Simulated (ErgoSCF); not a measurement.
**H2S (hydrogen sulfide) at HF/aug-cc-pVTZ**

What is the electronic atomisation energy of H2S (hydrogen sulfide) at HF/aug-cc-pVTZ? 

The results are computed with ErgoSCF 3.8.

10 further runs of the same task are left out: 3 that didn't finish, 7 set aside as unsound or not needed.

**The experiment to reproduce.**

NIST CCCBDB quotes, for the gas: dipole moment 0.97 D.

The results are compared with them further down.

**1. The structure to begin with**

The species is H2S (3 atoms), meant as a singlet with charge 0. SMILES: `S`. Geometry: relaxed at PBE0-D4/def2-TZVP.

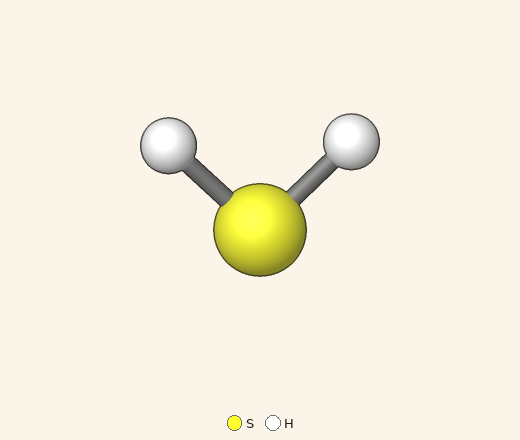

The structure, seen from a chosen angle (sulfur yellow, hydrogen white).

**2. The energy at HF/aug-cc-pVTZ**

The input, input.ego:

```
# H2S
set_nthreads(1)
scf.output_mulliken_pop = 1
tmpdir = "."
scf.use_diagonalization = 1
basis = "aug-cc-pVTZ"
scf.max_number_of_iterations = 120
molecule_inline Angstrom
S        0.495500      -0.280600       0.243900
H        0.097900       0.997700       0.162400
H       -0.593400      -0.717100      -0.406300
EOF
run "HF"
```

The basis set aug-cc-pVTZ is read from a file made from the Basis Set Exchange's data (not shown).

On the command line:

```console
ergo < input.ego
```

The program printed:

```text
[...]
INSC SCF_general constructor, number of basis functions: 96
[...]
INSC Energy   1 =        -89.13030422706
[...]
INDE E_LUMO =          0.02874681571
[...]
INSC Energy  14 =       -398.71378913238  ( diff     -0.000000000000625 )
[...]
RESC CONVERGED after  14 iterations.
RESC FINAL ENERGY:       -398.71378913238
[...]
INSC SCF: dipole_moment_x [atomic units] =      -0.34338602
INSC SCF: dipole_moment_y [atomic units] =       0.19447594
INSC SCF: dipole_moment_z [atomic units] =      -0.16902302
[...]
```

It took 2.1 min on 1 thread of Arm Neoverse N1, shared host; peak memory 0.26 GiB.

**3. The H atom at the same level**

The input, ergo.in:

```
# single point, H
set_nthreads(1)
molecule_inline Angstrom
H        0.000000       0.000000       0.000000
EOF
basis = "aug-cc-pVTZ"
scf.use_diagonalization = 1
spin_polarization = 1
scf.output_mulliken_pop = 1
tmpdir = "."
scf.max_number_of_iterations = 120
run "HF"
```

The basis set aug-cc-pVTZ is read from a file made from the Basis Set Exchange's data (not shown).

Run the same way, it converges to -0.49982 Eh (log not shown).

**4. The S atom, same level**

The input, molecule.xyz:

```xyz
1
S
S      0.000000     0.000000     0.000000
```

The input, input.ego:

```
set_nthreads("env")
molecule "molecule.xyz"
scf.output_mulliken_pop = 1
basis = "aug-cc-pVTZ"
tmpdir = "."
scf.use_diagonalization = 1
scf.max_number_of_iterations = 120
spin_polarization = 2
run "HF"
```

The basis set aug-cc-pVTZ is read from a file made from the Basis Set Exchange's data (not shown).

Run the same way, it converges to -397.50987 Eh (log not shown).

**5. Outcome**

At HF/aug-cc-pVTZ:

| quantity | value |
| --- | --- |
| molecule: total energy | -398.71379 Eh |
| molecule: dipole moment | 1.09 D |
| H atom: total energy | -0.49982 Eh |
| H atom: dipole moment | 0.00 D |
| H atom: ⟨S²⟩ | 0.750 |
| S atom: total energy | -397.50987 Eh |
| S atom: dipole moment | 0.00 D |
| S atom: ⟨S²⟩ | 2.013 |
| electronic atomisation energy | 5.559 eV |

What this shows: Taking the molecule apart into free atoms costs 5.56 eV (536 kJ/mol), before zero-point energy and without spin-orbit coupling. Hartree–Fock lacks the correlation of the bonding pairs, which as a rule makes this value much too low; in minimal bases other errors can mask that. At HF/aug-cc-pVTZ: The measured dipole moment is 0.97 D (NIST CCCBDB); the computed value is 0.12 D (12 %) too high.
